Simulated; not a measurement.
**BH8NO2Si2: Born-Oppenheimer dynamics**

Aim: follow BH8NO2Si2 for 50 steps with a Nosé-Hoover thermostat (700 K) and see how far bonds stretch and how energy moves between motion and potential.

Method: revPBE/def2-SVP with D3(BJ) with three-body dispersion; program: unnamed code, Gaussian basis.

## 1. The geometry

An earlier PBE0-D4 in a triple-zeta def2 set relaxation fixed the geometry.

SMILES `NB(O[SiH3])O[SiH3]`, 14 atoms, charge 0, spin multiplicity 1.

Atoms are counted from 1 here; the program's logs count them from 0.

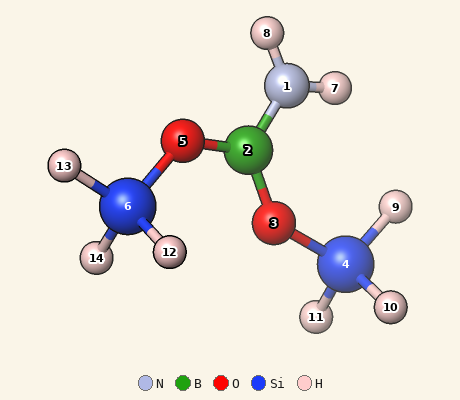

The geometry (nitrogen light blue, boron green, oxygen red, silicon blue, hydrogen pink); atoms are numbered from 1 in the order of the file.

## 2. Dynamics

The input, in.yaml:

```yaml
crystal:
  periodic: [false, false, false]
  atoms:
    - {symbol: N, position_ang: [-1.104641, 1.725940, 0.099306]}
    - {symbol: B, position_ang: [-0.194322, 0.669693, 0.272488]}
    - {symbol: O, position_ang: [-0.214567, -0.463714, -0.510603]}
    - {symbol: Si, position_ang: [-1.085362, -1.047273, -1.767461]}
    - {symbol: O, position_ang: [0.755885, 0.758895, 1.256223]}
    - {symbol: Si, position_ang: [1.925125, -0.329840, 1.657554]}
    - {symbol: H, position_ang: [-1.828581, 1.731188, -0.594877]}
    - {symbol: H, position_ang: [-1.073453, 2.542177, 0.682124]}
    - {symbol: H, position_ang: [-2.180967, -0.105454, -2.133786]}
    - {symbol: H, position_ang: [-0.192925, -1.228059, -2.938252]}
    - {symbol: H, position_ang: [-1.677344, -2.351436, -1.382900]}
    - {symbol: H, position_ang: [2.850659, -0.564465, 0.519309]}
    - {symbol: H, position_ang: [2.677783, 0.257604, 2.792070]}
    - {symbol: H, position_ang: [1.329411, -1.624355, 2.077703]}
basis:
  gaussian: {orbitals: def2-SVP}
hamiltonian: {xc: {name: revPBE}, dispersion: d3bjatm}
md: {timestep: 0.5 fs, n_steps: 50, ensemble: nvt_nose_hoover, temperature: 700, initial_velocities: maxwell_boltzmann, seed: 308}
```

Run with:

```
$ dft run in.yaml --threads 4 --pin off --events-out ev --progress --plain --max-ram 11315MiB
```

The program printed:

```text
Functional definition: revPBE
  name "revPBE"
  cite "Zhang & Yang, Phys. Rev. Lett. 80, 890 (1998) doi:10.1103/PhysRevLett.80.890"
  cite "Perdew, Burke & Ernzerhof, Phys. Rev. Lett. 77, 3865 (1996) doi:10.1103/PhysRevLett.77.3865"
  parameter kappa = 1.245
  parameter beta = 0.06672455060314922
  exchange = pbe_x(kappa = kappa, mu = beta*pi^2/3)
  correlation = pbe_c(beta = beta)
1468 factors; their error is unknown
mean field evaluation 1: about -22122.8157 eV, gradient 8.4e1 eV
mean field evaluation 2: about -22080.7686 eV, gradient 1.6e2 eV
mean field evaluation 4: about -22135.6563 eV, gradient 1.5e1 eV
mean field evaluation 8: about -22136.0061 eV, gradient 1.8e-1 eV
mean field evaluation 16: about -22136.0062 eV, gradient 6.4e-5 eV
mean field -22136.00615887 eV, -813.4832220146 hartree, gradient 6.4e-5 eV, S^2 0.000000; 0 other end points of the search recorded, 0 dependent functions left out
the calculation of the forces begins
reference -22136.00621630 eV, -813.4832241252 hartree; 32, 32 occupied and 100, 100 virtual orbitals, 1468 factors
md step     0: t =     0.00 fs  T =   700.0 K  F+E_penalty+E_count = -22136.74165346 eV  E_kin = 1.085784 eV  conserved = -22135.65586947 eV  (27 SCF iters)
these checks for a lower state are left out or cut short: starts, cluster_reference, orbital_swaps, neighbouring_geometries, increment
1468 factors; their error is unknown
mean field -22135.92727461 eV, -813.4803230716 hartree, gradient 1.8e-5 eV, S^2 0.000000; 0 other end points of the search recorded, 0 dependent functions left out
the calculation of the forces begins
reference -22135.92733175 eV, -813.4803251713 hartree; 32, 32 occupied and 100, 100 virtual orbitals, 1468 factors
md step     1: t =     0.50 fs  T =   651.1 K  F+E_penalty+E_count = -22136.66465286 eV  E_kin = 1.009965 eV  conserved = -22135.65468869 eV  (30 SCF iters, 3 dispersion substeps)
these checks for a lower state are left out or cut short: starts, cluster_reference, orbital_swaps, neighbouring_geometries, increment
1468 factors; their error is unknown
mean field -22135.81171758 eV, -813.4760764290 hartree, gradient 1.7e-5 eV, S^2 0.000000; 0 other end points of the search recorded, 0 dependent functions left out
the calculation of the forces begins
reference -22135.81177451 eV, -813.4760785210 hartree; 32, 32 occupied and 100, 100 virtual orbitals, 1468 factors
md step     2: t =     1.00 fs  T =   579.1 K  F+E_penalty+E_count = -22136.55077839 eV  E_kin = 0.898229 eV  conserved = -22135.65255400 eV  (30 SCF iters, 3 dispersion substeps)
[... from here on, the SCF cycles and remarks between the steps are left out ...]
md step     3: t =     1.50 fs  T =   504.9 K  F+E_penalty+E_count = -22136.43359518 eV  E_kin = 0.783096 eV  conserved = -22135.65051405 eV  (30 SCF iters, 3 dispersion substeps)
md step     4: t =     2.00 fs  T =   448.0 K  F+E_penalty+E_count = -22136.34463054 eV  E_kin = 0.694979 eV  conserved = -22135.64968560 eV  (30 SCF iters, 3 dispersion substeps)
md step     5: t =     2.50 fs  T =   417.0 K  F+E_penalty+E_count = -22136.29706203 eV  E_kin = 0.646853 eV  conserved = -22135.65027271 eV  (30 SCF iters, 3 dispersion substeps)
md step     6: t =     3.00 fs  T =   406.9 K  F+E_penalty+E_count = -22136.28257002 eV  E_kin = 0.631177 eV  conserved = -22135.65149776 eV  (30 SCF iters, 3 dispersion substeps)
md step     7: t =     3.50 fs  T =   406.2 K  F+E_penalty+E_count = -22136.28237473 eV  E_kin = 0.630050 eV  conserved = -22135.65248346 eV  (31 SCF iters, 3 dispersion substeps)
md step     8: t =     4.00 fs  T =   404.7 K  F+E_penalty+E_count = -22136.28038129 eV  E_kin = 0.627716 eV  conserved = -22135.65289121 eV  (31 SCF iters, 3 dispersion substeps)
md step     9: t =     4.50 fs  T =   397.4 K  F+E_penalty+E_count = -22136.26896385 eV  E_kin = 0.616437 eV  conserved = -22135.65283197 eV  (31 SCF iters, 3 dispersion substeps)
md step    10: t =     5.00 fs  T =   384.1 K  F+E_penalty+E_count = -22136.24789499 eV  E_kin = 0.595758 eV  conserved = -22135.65253261 eV  (31 SCF iters, 3 dispersion substeps)
md step    11: t =     5.50 fs  T =   367.1 K  F+E_penalty+E_count = -22136.22102770 eV  E_kin = 0.569360 eV  conserved = -22135.65216285 eV  (31 SCF iters, 3 dispersion substeps)
md step    12: t =     6.00 fs  T =   349.6 K  F+E_penalty+E_count = -22136.19351104 eV  E_kin = 0.542282 eV  conserved = -22135.65183258 eV  (31 SCF iters, 3 dispersion substeps)
md step    13: t =     6.50 fs  T =   334.6 K  F+E_penalty+E_count = -22136.16989747 eV  E_kin = 0.518990 eV  conserved = -22135.65162809 eV  (31 SCF iters, 3 dispersion substeps)
md step    14: t =     7.00 fs  T =   323.6 K  F+E_penalty+E_count = -22136.15271883 eV  E_kin = 0.501941 eV  conserved = -22135.65162490 eV  (30 SCF iters, 3 dispersion substeps)
md step    15: t =     7.50 fs  T =   316.2 K  F+E_penalty+E_count = -22136.14136282 eV  E_kin = 0.490482 eV  conserved = -22135.65186386 eV  (30 SCF iters, 3 dispersion substeps)
md step    16: t =     8.00 fs  T =   309.7 K  F+E_penalty+E_count = -22136.13156509 eV  E_kin = 0.480378 eV  conserved = -22135.65231608 eV  (31 SCF iters, 3 dispersion substeps)
md step    17: t =     8.50 fs  T =   299.5 K  F+E_penalty+E_count = -22136.11611132 eV  E_kin = 0.464566 eV  conserved = -22135.65282994 eV  (31 SCF iters, 3 dispersion substeps)
md step    18: t =     9.00 fs  T =   280.9 K  F+E_penalty+E_count = -22136.08741784 eV  E_kin = 0.435749 eV  conserved = -22135.65311422 eV  (31 SCF iters, 3 dispersion substeps)
md step    19: t =     9.50 fs  T =   252.0 K  F+E_penalty+E_count = -22136.04211896 eV  E_kin = 0.390917 eV  conserved = -22135.65280736 eV  (31 SCF iters, 3 dispersion substeps)
md step    20: t =    10.00 fs  T =   216.9 K  F+E_penalty+E_count = -22135.98636332 eV  E_kin = 0.336406 eV  conserved = -22135.65171541 eV  (31 SCF iters, 3 dispersion substeps)
md step    21: t =    10.50 fs  T =   186.9 K  F+E_penalty+E_count = -22135.93814697 eV  E_kin = 0.289895 eV  conserved = -22135.65015229 eV  (31 SCF iters, 3 dispersion substeps)
md step    22: t =    11.00 fs  T =   177.2 K  F+E_penalty+E_count = -22135.92187658 eV  E_kin = 0.274890 eV  conserved = -22135.64902621 eV  (31 SCF iters, 3 dispersion substeps)
md step    23: t =    11.50 fs  T =   198.3 K  F+E_penalty+E_count = -22135.95464464 eV  E_kin = 0.307614 eV  conserved = -22135.64922426 eV  (31 SCF iters, 3 dispersion substeps)
md step    24: t =    12.00 fs  T =   248.2 K  F+E_penalty+E_count = -22136.03339118 eV  E_kin = 0.385060 eV  conserved = -22135.65072116 eV  (31 SCF iters, 3 dispersion substeps)
md step    25: t =    12.50 fs  T =   312.9 K  F+E_penalty+E_count = -22136.13531680 eV  E_kin = 0.485413 eV  conserved = -22135.65255455 eV  (31 SCF iters, 3 dispersion substeps)
md step    26: t =    13.00 fs  T =   374.6 K  F+E_penalty+E_count = -22136.23181889 eV  E_kin = 0.581046 eV  conserved = -22135.65375699 eV  (31 SCF iters, 3 dispersion substeps)
md step    27: t =    13.50 fs  T =   420.6 K  F+E_penalty+E_count = -22136.30308843 eV  E_kin = 0.652430 eV  conserved = -22135.65404360 eV  (30 SCF iters, 3 dispersion substeps)
md step    28: t =    14.00 fs  T =   447.0 K  F+E_penalty+E_count = -22136.34320158 eV  E_kin = 0.693345 eV  conserved = -22135.65369236 eV  (30 SCF iters, 3 dispersion substeps)
md step    29: t =    14.50 fs  T =   456.3 K  F+E_penalty+E_count = -22136.35663331 eV  E_kin = 0.707842 eV  conserved = -22135.65310986 eV  (31 SCF iters, 3 dispersion substeps)
md step    30: t =    15.00 fs  T =   454.2 K  F+E_penalty+E_count = -22136.35225307 eV  E_kin = 0.704505 eV  conserved = -22135.65256629 eV  (31 SCF iters, 3 dispersion substeps)
md step    31: t =    15.50 fs  T =   446.2 K  F+E_penalty+E_count = -22136.33895484 eV  E_kin = 0.692121 eV  conserved = -22135.65215824 eV  (31 SCF iters, 3 dispersion substeps)
md step    32: t =    16.00 fs  T =   436.9 K  F+E_penalty+E_count = -22136.32379349 eV  E_kin = 0.677744 eV  conserved = -22135.65188274 eV  (31 SCF iters, 3 dispersion substeps)
md step    33: t =    16.50 fs  T =   429.6 K  F+E_penalty+E_count = -22136.31173476 eV  E_kin = 0.666366 eV  conserved = -22135.65171441 eV  (30 SCF iters, 3 dispersion substeps)
md step    34: t =    17.00 fs  T =   426.2 K  F+E_penalty+E_count = -22136.30585395 eV  E_kin = 0.661059 eV  conserved = -22135.65166059 eV  (31 SCF iters, 3 dispersion substeps)
md step    35: t =    17.50 fs  T =   427.3 K  F+E_penalty+E_count = -22136.30721195 eV  E_kin = 0.662848 eV  conserved = -22135.65176075 eV  (31 SCF iters, 3 dispersion substeps)
md step    36: t =    18.00 fs  T =   432.2 K  F+E_penalty+E_count = -22136.31443263 eV  E_kin = 0.670358 eV  conserved = -22135.65202046 eV  (31 SCF iters, 3 dispersion substeps)
md step    37: t =    18.50 fs  T =   438.5 K  F+E_penalty+E_count = -22136.32391070 eV  E_kin = 0.680110 eV  conserved = -22135.65231560 eV  (31 SCF iters, 3 dispersion substeps)
md step    38: t =    19.00 fs  T =   444.0 K  F+E_penalty+E_count = -22136.33195655 eV  E_kin = 0.688702 eV  conserved = -22135.65235902 eV  (29 SCF iters, 3 dispersion substeps)
md step    39: t =    19.50 fs  T =   449.3 K  F+E_penalty+E_count = -22136.33903266 eV  E_kin = 0.696856 eV  conserved = -22135.65189220 eV  (31 SCF iters, 3 dispersion substeps)
md step    40: t =    20.00 fs  T =   459.2 K  F+E_penalty+E_count = -22136.35301210 eV  E_kin = 0.712270 eV  conserved = -22135.65109122 eV  (31 SCF iters, 3 dispersion substeps)
md step    41: t =    20.50 fs  T =   481.0 K  F+E_penalty+E_count = -22136.38583093 eV  E_kin = 0.746123 eV  conserved = -22135.65072609 eV  (30 SCF iters, 3 dispersion substeps)
md step    42: t =    21.00 fs  T =   517.2 K  F+E_penalty+E_count = -22136.44207719 eV  E_kin = 0.802300 eV  conserved = -22135.65151905 eV  (30 SCF iters, 3 dispersion substeps)
md step    43: t =    21.50 fs  T =   559.8 K  F+E_penalty+E_count = -22136.50895178 eV  E_kin = 0.868254 eV  conserved = -22135.65323179 eV  (30 SCF iters, 3 dispersion substeps)
md step    44: t =    22.00 fs  T =   592.2 K  F+E_penalty+E_count = -22136.55992657 eV  E_kin = 0.918532 eV  conserved = -22135.65478589 eV  (31 SCF iters, 3 dispersion substeps)
md step    45: t =    22.50 fs  T =   599.1 K  F+E_penalty+E_count = -22136.57036670 eV  E_kin = 0.929351 eV  conserved = -22135.65530136 eV  (30 SCF iters, 3 dispersion substeps)
md step    46: t =    23.00 fs  T =   574.6 K  F+E_penalty+E_count = -22136.53084361 eV  E_kin = 0.891329 eV  conserved = -22135.65468908 eV  (30 SCF iters, 3 dispersion substeps)
md step    47: t =    23.50 fs  T =   523.4 K  F+E_penalty+E_count = -22136.44922429 eV  E_kin = 0.811832 eV  conserved = -22135.65340705 eV  (30 SCF iters, 3 dispersion substeps)
md step    48: t =    24.00 fs  T =   457.2 K  F+E_penalty+E_count = -22136.34433821 eV  E_kin = 0.709129 eV  conserved = -22135.65198450 eV  (30 SCF iters, 3 dispersion substeps)
md step    49: t =    24.50 fs  T =   389.8 K  F+E_penalty+E_count = -22136.23793025 eV  E_kin = 0.604590 eV  conserved = -22135.65078444 eV  (30 SCF iters, 3 dispersion substeps)
these checks for a lower state are left out or cut short: starts, cluster_reference, orbital_swaps, neighbouring_geometries, increment
1468 factors; their error is unknown
mean field -22135.42315427 eV, -813.4617969907 hartree, gradient 2.3e-5 eV, S^2 0.000000; 0 other end points of the search recorded, 0 dependent functions left out
the calculation of the forces begins
reference -22135.42321233 eV, -813.4617991245 hartree; 32, 32 occupied and 100, 100 virtual orbitals, 1468 factors
1468 factors; their error is unknown
mean field evaluation 416: about -22135.5154 eV, gradient 1.9e-1 eV
mean field -22135.42315427 eV, -813.4617969907 hartree, gradient 2.3e-5 eV, S^2 0.000000; 1 other end points of the search recorded, 0 dependent functions left out
the calculation of the forces begins
reference -22135.42321233 eV, -813.4617991245 hartree; 32, 32 occupied and 100, 100 virtual orbitals, 1468 factors
md step    50: t =    25.00 fs  T =   333.2 K  F+E_penalty+E_count = -22136.14875243 eV  E_kin = 0.516794 eV  conserved = -22135.64998671 eV  (30 SCF iters, 3 dispersion substeps)
Total energy: -22136.14881050 eV, -813.4884643652 hartree
Atom 0 at    -1.145754     1.727509     0.041666 Å, force    -1.341880     0.604079    -0.114968 eV/Å
Atom 1 at    -0.161835     0.686574     0.282925 Å, force    -0.597576     0.420670     0.782491 eV/Å
Atom 2 at    -0.208359    -0.585719    -0.404576 Å, force    -0.309619     1.233698     0.060211 eV/Å
Atom 3 at    -1.095007    -1.012499    -1.794339 Å, force     0.214564    -0.886674    -1.317905 eV/Å
Atom 4 at     0.788068     0.896076     1.297755 Å, force     0.183314    -1.238559    -0.662811 eV/Å
Atom 5 at     1.935187    -0.372035     1.646993 Å, force    -0.513843     0.542084     0.342043 eV/Å
Atom 6 at    -1.858875     1.505620    -0.705750 Å, force     0.755661     0.486845     1.029499 eV/Å
Atom 7 at    -1.469028     2.579738     0.651727 Å, force     1.252664    -2.223140    -1.353567 eV/Å
Atom 8 at    -2.330081    -0.061388    -2.114301 Å, force     0.993588    -0.559227     0.304921 eV/Å
Atom 9 at    -0.059078    -1.092370    -3.041532 Å, force    -1.035327     0.329451     1.129220 eV/Å
Atom 10 at    -1.671991    -2.489430    -1.729969 Å, force     0.407145     1.142995     0.281971 eV/Å
Atom 11 at     2.801777    -0.628627     0.448017 Å, force    -0.176181    -0.279790    -0.084981 eV/Å
Atom 12 at     2.898603     0.207839     2.664955 Å, force    -0.306327    -0.106754     0.005516 eV/Å
Atom 13 at     1.195187    -1.601138     2.238358 Å, force     0.473819     0.534322    -0.401641 eV/Å
Dipole moment:    -0.340032     0.102629    -0.118154 e Å
```

It took 86 s on 4 threads of Arm Neoverse V2, shared host.

## 3. Frames and traces

One row in 4; energies are counted from the first frame:

```
time (fs)  T (K)  potential (meV)  conserved (meV)  Si4–H10 (Å)
      0.0    700              0.0             0.00        1.483
      2.0    448            397.0             6.18        1.403
      4.0    405            461.3             2.98        1.402
      6.0    350            548.1             4.04        1.480
      8.0    310            610.1             3.55        1.575
     10.0    217            755.3             4.15        1.632
     12.0    248            708.3             5.15        1.627
     14.0    447            398.5             2.18        1.561
     16.0    437            417.9             3.99        1.464
     18.0    432            427.2             3.85        1.396
     20.0    459            388.6             4.78        1.413
     22.0    592            181.7             1.08        1.501
     24.0    457            397.3             3.88        1.592
```

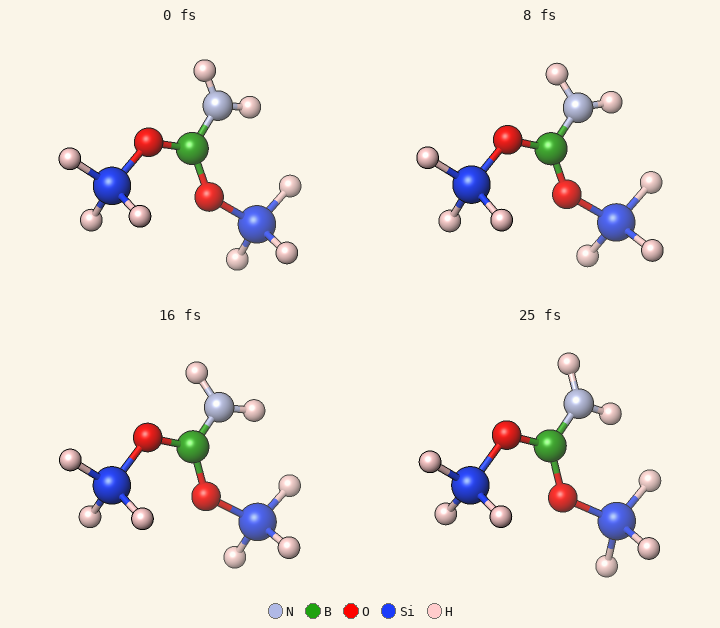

Four frames; sticks are those of the first frame.

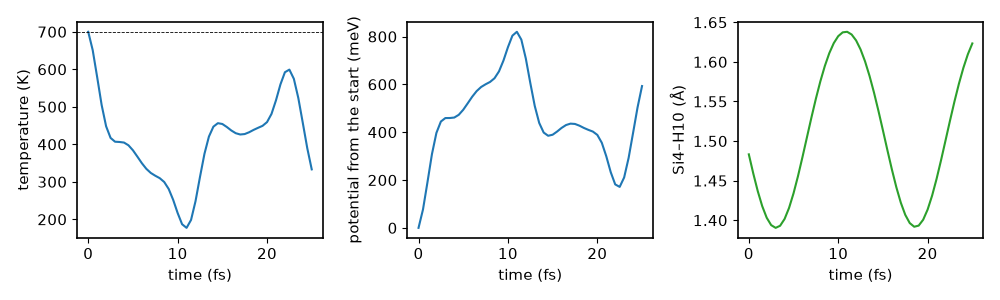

Temperature (the set value dashed), potential energy and the bond that swings most.

Positions (Å) and forces (eV/Å) at 25.0 fs:

```xyz
14

N    -1.146    1.728    0.042   -1.342    0.604   -0.115
B    -0.162    0.687    0.283   -0.598    0.421    0.782
O    -0.208   -0.586   -0.405   -0.310    1.234    0.060
Si   -1.095   -1.012   -1.794    0.215   -0.887   -1.318
O     0.788    0.896    1.298    0.183   -1.239   -0.663
Si    1.935   -0.372    1.647   -0.514    0.542    0.342
H    -1.859    1.506   -0.706    0.756    0.487    1.029
H    -1.469    2.580    0.652    1.253   -2.223   -1.354
H    -2.330   -0.061   -2.114    0.994   -0.559    0.305
H    -0.059   -1.092   -3.042   -1.035    0.329    1.129
H    -1.672   -2.489   -1.730    0.407    1.143    0.282
H     2.802   -0.629    0.448   -0.176   -0.280   -0.085
H     2.899    0.208    2.665   -0.306   -0.107    0.006
H     1.195   -1.601    2.238    0.474    0.534   -0.402
```

## 4. Summary of results

| quantity | value |
| --- | --- |
| length | 50 steps of 0.5 fs |
| temperature, first and last frame | 700, 333 K |
| temperature, second half | mean 457 K, from 313 to 599 K |
| swing of the potential | 820 meV |
| largest change of the conserved energy | 6.84 meV |
| range of Si4–H10 | 1.390 to 1.638 Å |

**Reading.** The temperature starts at 700 K and ranges from 177 to 700 K; in so small a system it swings widely. The conserved energy moves by 6.84 meV, 0.8 % of the potential's swing, so the step is short enough for this stretch. Si4–H10 swings most, by 0.25 Å; no bond breaks. A run of 25 fs gives no averages.
